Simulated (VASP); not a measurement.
# Match the bands to the compounds

CdS, CdSe and CdTe in one structure type (F4̄3m), each from a PBE calculation by VASP. They differ in one element alone, S, Se and Te, which stand in one column of the periodic table. Each panel has its zero at its own valence-band top.

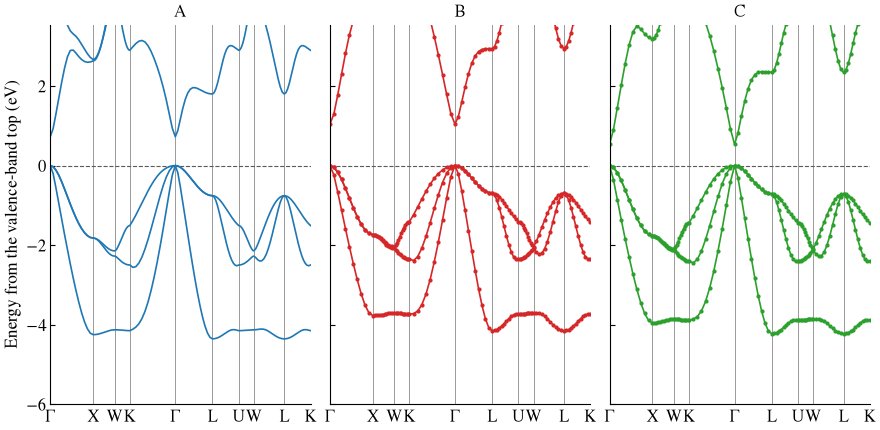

**Which panel shows which compound? In these runs the gaps are 1.04 eV for CdS, 0.53 eV for CdSe and 0.72 eV for CdTe.**

A is CdTe, B is CdS and C is CdSe.

| compound | a (Å) | gap on the path (eV) | kind | valence top | conduction bottom |
| --- | --- | --- | --- | --- | --- |
| CdS | 5.92 | 1.04 | direct | Γ | Γ |
| CdSe | 6.14 | 0.53 | direct | Γ | Γ |
| CdTe | 6.51 | 0.72 | direct | Γ | Γ |

All three gaps are direct on this path. Spin–orbit coupling is left out, which matters most for the heaviest of them.

Measured cost of the runs behind these results (VASP, SCF and bands, 2 atoms), on shared hosts:

| level | formula | k-mesh | cutoff | hardware | wall time |
| --- | --- | --- | --- | --- | --- |
| PBE | CdS | 6×6×6 | 300 eV | 8 MPI ranks of Intel Xeon Platinum 8488C (Sapphire Rapids) | 10 s |
| PBE | CdSe | 6×6×6 | 300 eV | 8 MPI ranks of AMD EPYC 7R43 (Zen 3) | 17 s |
| PBE+D3(BJ) | CdTe | 5×5×5 | 400 eV | 2 MPI ranks of AMD EPYC 9R14 (Zen 4) | 36 s |
